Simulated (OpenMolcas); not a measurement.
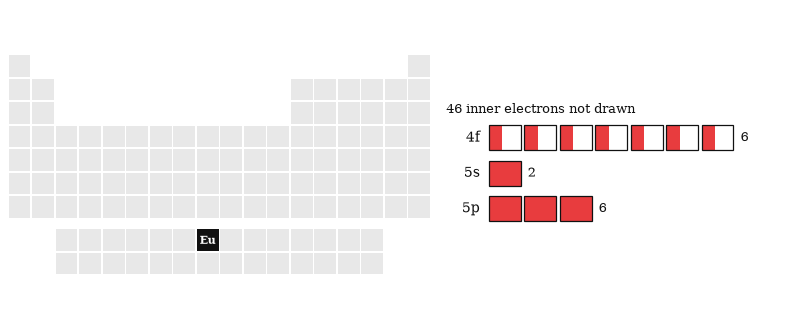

Figure 1. Left, the place of europium in the periodic table; right, the outer shells of the leading configuration of the lowest level: a box for each of the 2l + 1 orbitals, shaded by the share of the shell that is filled, with the electron count at the right.

## Eu³⁺: multiconfigurational calculation (part 1 of 2)

System: Eu³⁺, among 12 point charges of −1 e at 2.59 Å, cuboctahedron (Oh), whose field is part of the energies.
Method: state-averaged CASSCF, active space 6 electrons in the shell 4f, basis ANO-RCC-VDZP, DKH2 scalar Hamiltonian, spin-orbit coupling by RASSI with atomic mean-field integrals (OpenMolcas).

**Log (extracts)**
```
--- SEWARD ---
Basis set label: EU.ANO-RCC...7S6P4D2F1G.

      Electronic valence basis set:
      ------------------
      Associated Effective Charge  63.000000 au
      Associated Actual Charge     63.000000 au
      Nuclear Model: Point charge

      Shell  nPrim  nBasis  Cartesian Spherical Contaminant
         s      25       7        X
         p      22       6        X
         d      15       4                 X
         f      11       2                 X
         g       4       1                 X
                  Relativistic Douglas-Kroll-Hess integrals:
                    - DKH order of Hamiltonian: 2
                    - DKH order of Properties : 0
                  Atomic mean-field integrals
--- RASSCF ---
Wave function specifications:
      -----------------------------

      Number of closed shell electrons          54
      Number of electrons in active shells       6
      Max number of holes in RAS1 space          0
      Max nr of electrons in RAS3 space          0
      Number of inactive orbitals               27
      Number of active orbitals                  7
      Number of secondary orbitals              34
      Spin quantum number                      3.0
      State symmetry                             1
Orbital specifications:
      -----------------------

      Symmetry species                           1   2
                                                ag  au
      Frozen orbitals                            0   0
      Inactive orbitals                         15  12
      Active orbitals                            0   7
      RAS1 orbitals                              0   0
      RAS2 orbitals                              0   7
      RAS3 orbitals                              0   0
      Secondary orbitals                        21  13
      Deleted orbitals                           0   0
      Number of basis functions                 36  32
      Number of CSFs                             7
      Number of root(s) required                 7
      Iter CI   SX   CI       RASSCF       Energy    max ROT     max BLB   max BLB  Level Ln srch  Step   QN
          iter iter root      energy       change     param      element    value   shift minimum  type update
 Nr of preliminary CI iterations:   1
      Total energies have been shifted. Add               -10000.00 au
        1   1    8    0  -840.72332327    0.00E+00  -9.43E-02   10  23 2 -2.98E-01*  0.00   0.00    SX    NO
        2   1    8    0  -840.83079585   -1.07E-01* -7.24E-02   12  25 1 -1.49E-01*  0.27   0.00    SX    NO
        3   1    8    0  -840.86151054   -3.07E-02* -5.09E-02    9  25 2  1.03E-01*  0.00   0.00    SX    NO
        4   1    8    0  -840.86898377   -7.47E-03* -4.07E-02   10  23 2  7.57E-02*  0.19   0.00    SX    NO
        5   1    8    0  -840.87586228   -6.88E-03* -1.57E-02    9  25 2  5.83E-02*  0.03   0.58    LS   YES
        6   1    7    0  -840.88396735   -8.11E-03* -1.38E-03    9  25 2  7.01E-03*  0.09   1.09    QN   YES
        7   1    6    0  -840.88403035   -6.30E-05*  5.58E-04   10  23 1  2.26E-04*  0.10   1.02    QN   YES
        8   1    6    0  -840.88403041   -5.88E-08* -5.40E-04   16  22 2  1.80E-04*  0.10   0.54    SX   YES
        9   1    5    0  -840.88403043   -1.81E-08* -2.63E-04   16  22 2 -1.72E-04*  0.10   0.51    LS   YES
       10   1    5    0  -840.88403059   -1.65E-07*  1.95E-06    9  25 2 -1.38E-05   0.10   1.00    QN   YES
       11   1    3    0  -840.88403059   -1.58E-10   5.24E-07   12  22 2  1.23E-06   0.10   1.11    QN   YES
      Convergence after 11 iterations
       12   1    3    0  -840.88403059   -1.09E-11   5.24E-07    7  23 2  2.10E-07   0.10   1.11    QN   YES
      Natural orbitals and occupation numbers for root  1
      sym 2:   1.000000   1.000000   1.000000   1.000000  -0.000000   1.000000   1.000000
      Natural orbitals and occupation numbers for root  2
      sym 2:   0.000000   1.000000   1.000000   1.000000   1.000000   1.000000   1.000000
      Natural orbitals and occupation numbers for root  3
      sym 2:   1.000000   1.000000   1.000000   1.000000   1.000000   0.000000   1.000000
::    RASSCF root number  1 Total energy: -10840.88423918
::    RASSCF root number  2 Total energy: -10840.88423918
::    RASSCF root number  3 Total energy: -10840.88423918
::    RASSCF root number  4 Total energy: -10840.88422278
::    RASSCF root number  5 Total energy: -10840.88375795
::    RASSCF root number  6 Total energy: -10840.88375795
::    RASSCF root number  7 Total energy: -10840.88375795
--- RASSCF ---
Wave function specifications:
      -----------------------------

      Number of closed shell electrons          54
      Number of electrons in active shells       6
      Max number of holes in RAS1 space          0
      Max nr of electrons in RAS3 space          0
      Number of inactive orbitals               27
      Number of active orbitals                  7
      Number of secondary orbitals              34
      Spin quantum number                      2.0
      State symmetry                             1
Orbital specifications:
      -----------------------

      Symmetry species                           1   2
                                                ag  au
      Frozen orbitals                            0   0
      Inactive orbitals                         15  12
      Active orbitals                            0   7
      RAS1 orbitals                              0   0
      RAS2 orbitals                              0   7
      RAS3 orbitals                              0   0
      Secondary orbitals                        21  13
      Deleted orbitals                           0   0
      Number of basis functions                 36  32
      Number of CSFs                           140
      Number of root(s) required               140
      Iter CI   SX   CI       RASSCF       Energy    max ROT     max BLB   max BLB  Level Ln srch  Step   QN
          iter iter root      energy       change     param      element    value   shift minimum  type update
 Nr of preliminary CI iterations:   1
        1   1    0    0-10840.66060569    0.00E+00   0.00E+00   16  29 2 -1.73E-02*  0.00   0.00    SX    NO
      Natural orbitals and occupation numbers for root  1
      sym 2:   0.864257   0.930743   0.932051   0.888987   0.782663   0.778731   0.822569
      Natural orbitals and occupation numbers for root  2
      sym 2:   0.852551   0.833128   0.794265   0.946843   0.947882   0.802762   0.822569
      Natural orbitals and occupation numbers for root  3
      sym 2:   0.776038   0.897607   0.929008   0.817750   0.783358   0.877279   0.918959
::    RASSCF root number  1 Total energy: -10840.77341605
::    RASSCF root number  2 Total energy: -10840.77341605
::    RASSCF root number  3 Total energy: -10840.77333587
::    RASSCF root number  4 Total energy: -10840.77333587
::    RASSCF root number  5 Total energy: -10840.77333587
::    RASSCF root number  6 Total energy: -10840.75772179
::    RASSCF root number  7 Total energy: -10840.75768258
::    RASSCF root number  8 Total energy: -10840.75768258
::    RASSCF root number  9 Total energy: -10840.75768258
::    RASSCF root number 10 Total energy: -10840.75765415
::    RASSCF root number 11 Total energy: -10840.75765415
::    RASSCF root number 12 Total energy: -10840.75751962
::    RASSCF root number 13 Total energy: -10840.75751962
::    RASSCF root number 14 Total energy: -10840.75751962
::    RASSCF root number 15 Total energy: -10840.75727160
::    RASSCF root number 16 Total energy: -10840.75727160
::    RASSCF root number 17 Total energy: -10840.75727160
::    RASSCF root number 18 Total energy: -10840.75721618
::    RASSCF root number 19 Total energy: -10840.75721618
::    RASSCF root number 20 Total energy: -10840.75718287
::    RASSCF root number 21 Total energy: -10840.75718287
::    RASSCF root number 22 Total energy: -10840.75718287
::    RASSCF root number 23 Total energy: -10840.75176558
::    RASSCF root number 24 Total energy: -10840.75176558
::    RASSCF root number 25 Total energy: -10840.75176558
::    RASSCF root number 26 Total energy: -10840.75157930
::    RASSCF root number 27 Total energy: -10840.75156495
::    RASSCF root number 28 Total energy: -10840.75156495
::    RASSCF root number 29 Total energy: -10840.75156495
::    RASSCF root number 30 Total energy: -10840.75155200
--- RASSCF ---
Wave function specifications:
      -----------------------------

      Number of closed shell electrons          54
      Number of electrons in active shells       6
      Max number of holes in RAS1 space          0
      Max nr of electrons in RAS3 space          0
      Number of inactive orbitals               27
      Number of active orbitals                  7
      Number of secondary orbitals              34
      Spin quantum number                      1.0
      State symmetry                             1
Orbital specifications:
      -----------------------

      Symmetry species                           1   2
                                                ag  au
      Frozen orbitals                            0   0
      Inactive orbitals                         15  12
      Active orbitals                            0   7
      RAS1 orbitals                              0   0
      RAS2 orbitals                              0   7
      RAS3 orbitals                              0   0
      Secondary orbitals                        21  13
      Deleted orbitals                           0   0
      Number of basis functions                 36  32
      Number of CSFs                           588
      Number of root(s) required               162
      Iter CI   SX   CI       RASSCF       Energy    max ROT     max BLB   max BLB  Level Ln srch  Step   QN
          iter iter root      energy       change     param      element    value   shift minimum  type update
 Nr of preliminary CI iterations:   1
        1   1    0    0-10840.65303215    0.00E+00   0.00E+00   16  29 2 -1.86E-02*  0.00   0.00    SX    NO
      Natural orbitals and occupation numbers for root  1
      sym 2:   0.838878   0.875279   0.867952   0.865409   0.848183   0.836962   0.867337
      Natural orbitals and occupation numbers for root  2
      sym 2:   0.836266   0.868039   0.865005   0.875113   0.846166   0.841108   0.868303
      Natural orbitals and occupation numbers for root  3
      sym 2:   0.838993   0.875358   0.867587   0.866757   0.836702   0.848415   0.866187
::    RASSCF root number  1 Total energy: -10840.67990714
::    RASSCF root number  2 Total energy: -10840.67990714
::    RASSCF root number  3 Total energy: -10840.67990714
::    RASSCF root number  4 Total energy: -10840.67460356
::    RASSCF root number  5 Total energy: -10840.67460356
::    RASSCF root number  6 Total energy: -10840.67460356
::    RASSCF root number  7 Total energy: -10840.67460198
::    RASSCF root number  8 Total energy: -10840.67460198
::    RASSCF root number  9 Total energy: -10840.67460198
::    RASSCF root number 10 Total energy: -10840.67459325
::    RASSCF root number 11 Total energy: -10840.67459325
::    RASSCF root number 12 Total energy: -10840.67444436
::    RASSCF root number 13 Total energy: -10840.67444436
::    RASSCF root number 14 Total energy: -10840.67444436
::    RASSCF root number 15 Total energy: -10840.67436771
::    RASSCF root number 16 Total energy: -10840.67436771
::    RASSCF root number 17 Total energy: -10840.67436771
::    RASSCF root number 18 Total energy: -10840.67433200
::    RASSCF root number 19 Total energy: -10840.67433200
::    RASSCF root number 20 Total energy: -10840.67431220
::    RASSCF root number 21 Total energy: -10840.67431220
::    RASSCF root number 22 Total energy: -10840.67431220
::    RASSCF root number 23 Total energy: -10840.67429787
::    RASSCF root number 24 Total energy: -10840.67429787
::    RASSCF root number 25 Total energy: -10840.67429787
::    RASSCF root number 26 Total energy: -10840.67427761
::    RASSCF root number 27 Total energy: -10840.67026011
::    RASSCF root number 28 Total energy: -10840.67026011
::    RASSCF root number 29 Total energy: -10840.67026011
::    RASSCF root number 30 Total energy: -10840.67025104
```

(Continued in part 2.) Outcome of the run: converged.

The OpenMolcas run behind this took 63 s of wall time on one thread of Arm Neoverse V1. Launch command: `OMP_NUM_THREADS=1 MOLCAS_MEM=2252 MOLCAS_PROJECT=a pymolcas a.inp > a.log`. The host was shared with other jobs, which can slow a run.
